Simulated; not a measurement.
# How the atoms sit in K₂S₂O₇

K₂S₂O₇, monoclinic, space group C2/c (No. 15), a = 12.319 Å, b = 7.302 Å, c = 7.288 Å and β = 93.4°. Cell and atoms were relaxed with r²SCAN.

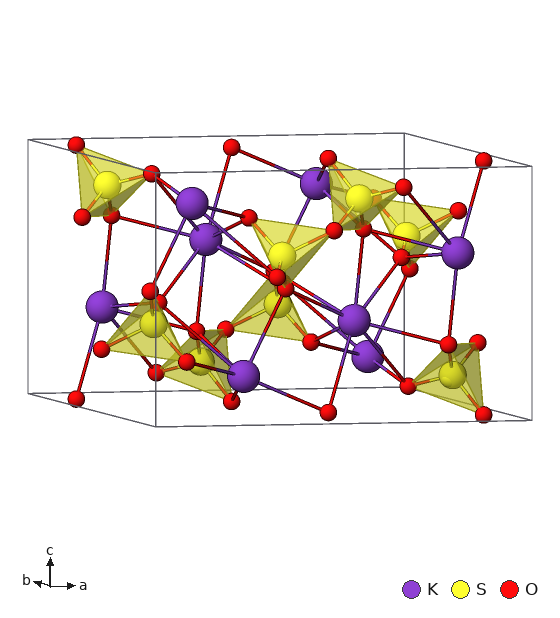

The S atoms sit inside the shaded polyhedra. Thin lines mark the conventional cell. Atoms beyond the cell are drawn where they complete the neighbours of those inside.

Each K has nine O neighbours, 2.71–3.27 Å away. Each S has four O neighbours, three at 1.44–1.45 Å and one at 1.65 Å, at the corners of a distorted tetrahedron. The SO₄ tetrahedra share corners with one another. Taken together, the bonds run through the whole crystal in three dimensions.

With 4 formula units in a cell of 654.4 Å³ the density is 2.58 g/cm³.

The run (cell relaxation, r2SCAN, K2S2O7, 22 atoms, k-mesh 3×3×3, cutoff 500 eV) took 92 s on 4 threads of Arm Neoverse V1, shared host.
